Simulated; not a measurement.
# Charge state −1 of O_N in GaN (P6_3mc), part 2 of 2

One charge state (−1) of a substitutional impurity in GaN (P6_3mc), run in a cell of 72 host atoms with 1 N taken out and 1 O put in.

Plane-wave PAW DFT, r2SCAN; relaxation and single points of a defect supercell at fixed charge in a uniform background.

So far: Set-up; Relaxation, r2SCAN.

### 2. Relaxation, r2SCAN (continued)

Level of this step: plane-wave PAW DFT, r2SCAN; relaxation of all atoms of a defect supercell at fixed charge in a uniform background; PAW set soft_1.

The steps of the relaxation:

```csv
step,energy less that of the first step (eV),largest force component (eV/Å)
1,0.0000,1.5581
2,-1.2818,0.8764
3,-1.7362,0.0385
4,-1.7362,0.0388
5,-1.7366,0.0445
6,-1.7372,0.0114
7,-1.7372,0.0113
```

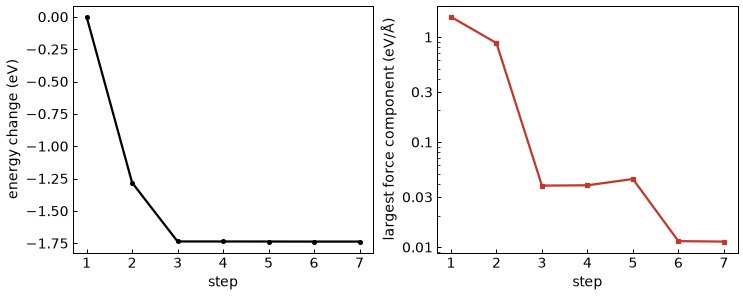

Energy and largest force along the relaxation.

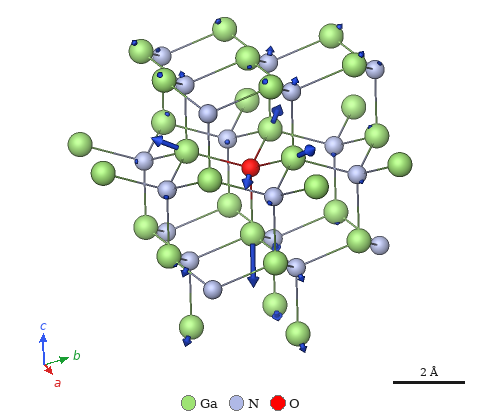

Displacements in the relaxation from the typed sites near the centre, exaggerated, the mean shift taken out; the longest in the cell stands for 0.08 Å.

The atoms that moved most (Å, from the sites as typed, ahead of the random displacement, the mean shift of all atoms taken out):

```csv
atom,dx,dy,dz,length
Ga33,0.001,-0.001,-0.077,0.077
Ga26,0.004,-0.047,0.023,0.052
Ga58,0.042,0.021,0.023,0.052
Ga34,-0.032,0.020,0.021,0.043
O35,0.015,-0.010,-0.022,0.029
Ga38,-0.010,0.005,-0.019,0.022
Ga30,-0.003,-0.006,-0.019,0.020
N36,-0.007,0.006,-0.016,0.019
```

The largest force component ends at 0.0113 eV/Å, within the tolerance of 0.02 eV/Å. The energy fell by 1.74 eV, counted from the randomly displaced start.

Neighbours of O35 at the end:

```csv
atom,distance (Å)
Ga26,1.996
Ga58,1.997
Ga33,2.008
Ga34,2.012
N60,3.169
N28,3.171
N27,3.171
N59,3.173
N3,3.186
N36,3.188
N67,3.188
N11,3.193
N43,3.196
N32,3.200
N64,3.205
N40,3.223
```

### 3. Single point

The relaxed structure is kept and the sampling changed to a 2×2×2 shifted mesh. This run also reports how far each state near the gap is spread.

The sampling is now a 2×2×2 shifted mesh.

Input file qm1.point/input.yaml:

```yaml
crystal:
  checkpoint: "../qm1.relax.run"
  host: checkpoint
total_charge: -1
basis:
  ecutwfc: 500
  xc_grid: 2
hamiltonian:
  xc: r2scan
  pseudopotentials: { kind: paw, paw: { folder: soft_1 } }
kpoints:
  mp_grid: { grid: [2, 2, 2], shift: [0.5, 0.5, 0.5] }
scf:
  occupations: { method: fermi_dirac, width: 0.01 }
  max_iter: 100
output:
  forces: true
  eigenvalues: true
  charged_corrections:
    epsilon: [5.83, 5.83, 6.02]
    static_epsilon: [10.1, 10.1, 11.19]
    defect_position: [0.555556, 0.444444, 0.437947]
  eigenstates: { localisation: true }
  populations: true
  band_densities: [{ bands: [v1, v1] }, { bands: [c1, c1] }]
  write_density: true
  write_potential: true
  volumetric_format: npy
checkpoint:
  read: "../qm1.relax.run"
  write: "../qm1.point.run"
  compress: false
  write_wavefunctions: false
  write_every: 100000
```

Started as:

```sh
$ dft run input.yaml --threads 8 --pin off --max-ram 15073MiB --backend cpu --events-out ev --progress --plain --runs-dir out
```

Numbers of over 12 decimals in the logs are rounded to 6 here.

The program printed:

```text
[...]
crystal.checkpoint: the structure is that of <dir>, a `relax` run, at its step 7: its result, under r2scan at a charge of -1 e; 72 atoms read, 0 with a starting moment; crystal.structure_sha256 for this input is
[...]
Crystal: 72 atoms, lattice volume = 818.845 Å³
Basis set: ecut = 500 eV, 20899 PW (Γ), exchange–correlation on 144×144×160 points (8 copies of the dense FFT grid, shifted against one another)
Bands: 397, of which v1, the nominal top of the filled ones, is band 325 counted from 1 (324 counted from 0)
Symmetry: 1 space group operations
[...]
k-points: 4 of 8 (time reversal used)
[...]
SCF iter   8: F=-150518.781166 eV  HF=-150518.781166 eV  |F-HF|=1.43e-9  |Δ(HF+E_count)|=   1.08e-8  Δρ=1.35e-6  dr2=1.06e-8  dr2_τ=8.08e-10  ethr=1.54e-11  ⟨swp⟩=7.0  Hψ=8432  notcnv=0
SCF 1 converged in 8 iterations: F = -150518.781166 eV  dr2 = 1.06e-8
[...]
SCF converged after 8 iterations
Free energy (F): -150518.781166 eV
[...]
Internal energy: -150518.781166 eV  (E = F + TS)
E sigma→0 (E₀):  -150518.781166 eV
Fermi energy:    13.337459 eV
[...]
--- Forces (eV/Å), atoms counted from 1 ---
  atom   1  Ga    -0.02316482    -0.02475701     0.00162835
  atom   2  Ga    -0.00240055    -0.04408222     0.02238335
  atom   3  N      0.02396015     0.10755552    -0.03235323
  [... 7 atoms left out ...]
  atom  11  N      0.03335265    -0.00377366    -0.03416191
  [... 14 atoms left out ...]
  atom  26  Ga    -0.00480952    -0.12662890     0.02074082
  [... 5 atoms left out ...]
  atom  32  N      0.03094150     0.02638163    -0.04675976
  atom  33  Ga    -0.00946352     0.01093553    -0.10144446
  atom  34  Ga    -0.07796343     0.06081436     0.04633674
  atom  35  O     -0.05457012     0.03956534    -0.00297256
  [... 4 atoms left out ...]
  atom  40  N      0.06594843    -0.02655727    -0.10017115
  [... 2 atoms left out ...]
  atom  43  N      0.01953781    -0.06231762     0.03012759
  [... 14 atoms left out ...]
  atom  58  Ga     0.10227880     0.07853864     0.03250110
  [... 14 atoms left out ...]
  max |Σ_I F_I| component: 3.23e-3 eV/Å
[...]
F Makov-Payne    = n/a  (the rows are of the electrons' constant alone; dft place-levels tells what screens the charge)
[...]
--- Band table (eV) ---
[...]
[... further k-points left out ...]
--- Löwdin populations: 72 sites ---
  site symbol       q [e]
     0     Ga     12.1706
     1     Ga     12.1722
     2      N      5.8285
  [... 7 atoms left out ...]
    10      N      5.8282
  [... 14 atoms left out ...]
    25     Ga     12.1621
  [... 5 atoms left out ...]
    31      N      5.8286
    32     Ga     12.1596
    33     Ga     12.1687
    34      O      6.6878
  [... 4 atoms left out ...]
    39      N      5.8284
  [... 2 atoms left out ...]
    42      N      5.8281
  [... 14 atoms left out ...]
    57     Ga     12.1633
  [... 14 atoms left out ...]
  spilling = 0.001757 (of n_electrons = 650.000000)
--- Band densities, each state counted as filled ---
  window                                       electrons  max residual (eV)  cut levels
  bands: [v1, v1]                               2.000000             3.5e-9           0
  bands: [c1, c1]                               2.000000             9.7e-5           0
```

Wall time 1.9 min (8 threads of Arm Neoverse V1, shared host); peak memory 7.3 GiB; 15 min of CPU time.

In the SCF lines HF is the Harris–Foulkes energy and dr2 the Hartree energy of the density residual, in eV; the loop may stop once dr2 is under the threshold and the program's other checks hold. Hψ counts applications of the Hamiltonian.

Under r2SCAN at a 2×2×2 shifted mesh the largest force component on this structure is 0.13 eV/Å, so it isn't at rest in these settings.

States next to the filling edge at the first k-point, on the run's own zero (eigenstates.tsv). The participation number counts the atoms that a state is spread over, of 72; bands count from 0.

```csv
spin,band,energy (eV),occupation,participation,largest share on,share
both,319,8.842,2.00,41.1,N31,0.04
both,320,8.857,2.00,45.8,N64,0.04
both,321,8.900,2.00,40.6,N44,0.04
both,322,9.107,2.00,45.4,N51,0.03
both,323,9.155,2.00,44.9,N23,0.03
both,324,13.067,2.00,46.4,O35,0.07
both,325,13.735,0.00,46.8,O35,0.07
both,326,14.065,0.00,60.3,N59,0.03
both,327,14.187,0.00,54.8,N39,0.04
both,328,14.374,0.00,69.0,Ga49,0.02
both,329,14.408,0.00,65.6,Ga18,0.02
```

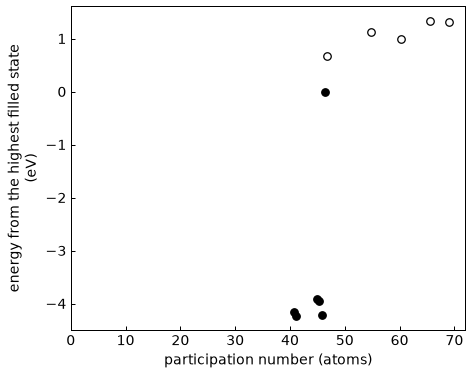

States next to the filling edge at the first k-point: energy against spread. Filled marks are occupied, open marks empty.

Under r2SCAN at the first k-point of a 2×2×2 shifted mesh, the highest filled state is spread over 46 of 72 atoms, and the lowest empty one, 0.67 eV above it, is spread over 47 of 72 atoms.

Valence electrons by atom (Löwdin), nearest atoms first, with the excess over far atoms of the same element, which can also hold differences between inequivalent host sites (the log counts sites from 0):

```csv
atom,distance from the centre (Å),electrons,excess
O35,0.04,6.688,-
Ga34,1.98,12.169,-0.004
Ga26,2.00,12.162,-0.011
Ga58,2.00,12.163,-0.009
Ga33,2.03,12.160,-0.013
N11,3.17,5.828,-0.001
N43,3.18,5.828,-0.001
N3,3.18,5.828,0.000
```

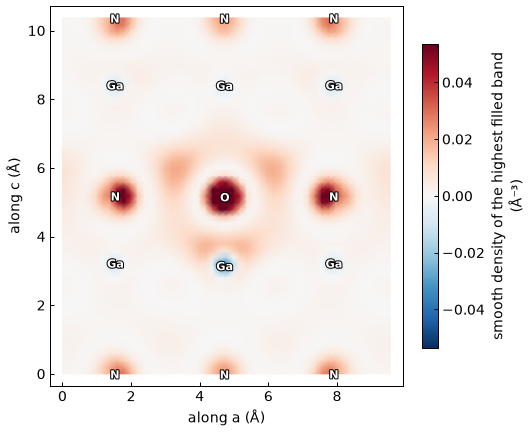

Smooth density of the highest filled band in the ac plane at fractional y = 0.444, through the centre, with atoms of Ga and N and O within 0.45 Å of it.

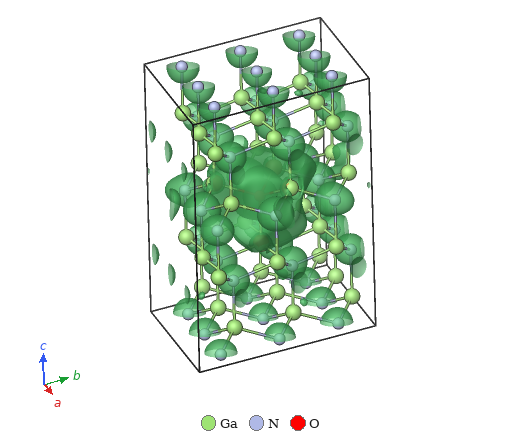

Surfaces of smooth density of the highest filled band = ±0.0052 Å⁻³, which hold about 50 % of the integral of its size. The two colours are the two signs.

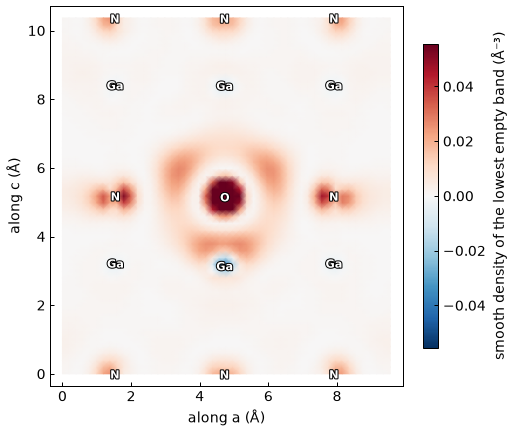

Smooth density of the lowest empty band in the ac plane at fractional y = 0.444, through the centre, with atoms of Ga and N and O within 0.45 Å of it.

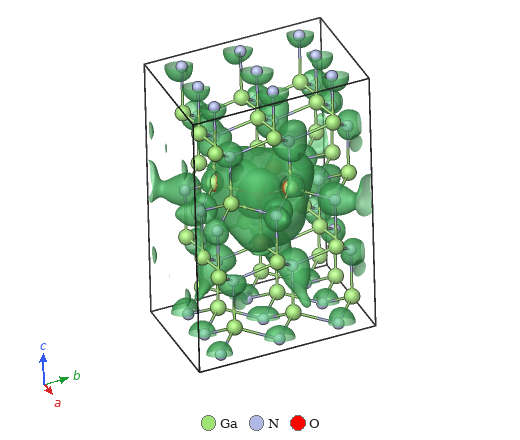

Surfaces of smooth density of the lowest empty band = ±0.0056 Å⁻³, which hold about 50 % of the integral of its size. The two colours are the two signs.

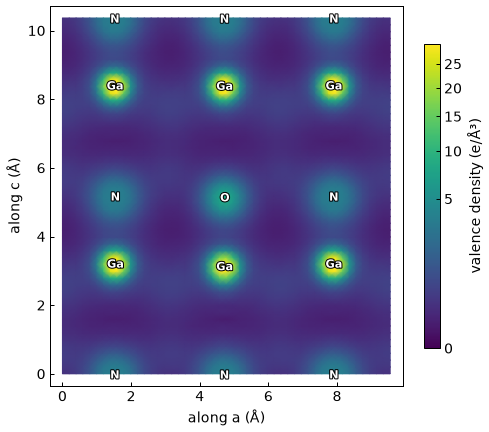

Valence density in the ac plane at fractional y = 0.444, through the centre, with atoms of Ga and N and O within 0.45 Å of it. It is the smooth field of the valence electrons, not physical close to the nuclei. The colour scale is stretched toward low values.

From the caveats of place-levels on the r2SCAN run of this state at a 2×2×2 shifted mesh, each cut to its opening words:

- charge −1: it parts from the run at its places by a charge that spreads by about 2.5 Å along one vector (1.4 Å or more is wide), by its potential at epsilon [5.83, 5.83, [...]
- charge −1: a band-filling correction moves a carrier to the host's band edge, which changes its energy by -1.811 eV
- charge −1: its alignment with the host at atomic sites is doubtful: the mean over the far sites moves by -0.0657 eV from their farther parts to their nearer, more than [...]

### 4. Summary of results

```yaml
charge: −1
total_moment: none, the run has no spin polarisation
energy_gained_in_the_first_finished_relaxation_of_this_state_as_set_up: 1.74 eV, from the randomly displaced start
largest_displacement_from_the_ideal_sites: 0.08 Å
neighbours_of_o35: Ga 2.00, Ga 2.00, Ga 2.01, Ga 2.01, N 3.17, N 3.17, N 3.17, N 3.17, N 3.19, N 3.19, N 3.19, N 3.19, N 3.20, N 3.20 Å
move_of_o35_off_its_site: 0.03 Å
highest_filled_state_at_the_first_k_point: spread over 46 of 72 atoms
lowest_empty_state_at_the_first_k_point: 0.67 eV above it, spread over 47 of 72 atoms
```

In words: At charge −1 the cell relaxes by 1.74 eV from its start (a figure that depends in part on that start) in its first finished relaxation; after the last one (r2SCAN) atoms stand up to 0.08 Å from the ideal sites; at the first k-point the highest filled state is spread over 46 of 72 atoms and the lowest empty one lies 0.67 eV above it. place-levels (r2SCAN) holds charge −1 at 0 μB (lowest) and 2 μB (0.80 eV over the lowest), and puts (0/−1) at 2.38 eV (with band filling) (no change of the lowest state) above the valence top, with a gap of 2.35 eV. The energy fell by 1.737 eV from the randomly displaced start; against the sites as typed, Ga33 ends farthest off, by 0.08 Å, once the mean shift is taken out. Against a neutral run at the same places, place-levels reads the difference in charge as wide (2.51 Å where it is widest against the cell, wide from 1.43 Å); the carrier so read can be that of either run. Under r2SCAN at a 2×2×2 shifted mesh, the place-levels run that reads this state adds a band-filling term of -1.81 eV, which it does where it finds carriers beyond a band edge of the host. What this leaves open: r2SCAN makes the gap too small and tends to spread out bound carriers; force components of up to 0.13 eV/Å remain in a run at the final settings.

[Logs are printed without paths, hosts, clocks, repeated set-up lines and the standing remarks that a program may print on its own settings, such as how far it seeks lower states.]

[Hosts, paths, dates, database ids (printed as entryN), source tags and the programs' standing remarks are cut or masked in the printed files.]

[A defect's name tells the site on which it was built; relaxed atoms can leave that site.]

[For some hosts the program warned that the k-mesh of the response run may be too coarse for force constants and the static dielectric constant; such warnings are not shown here.]
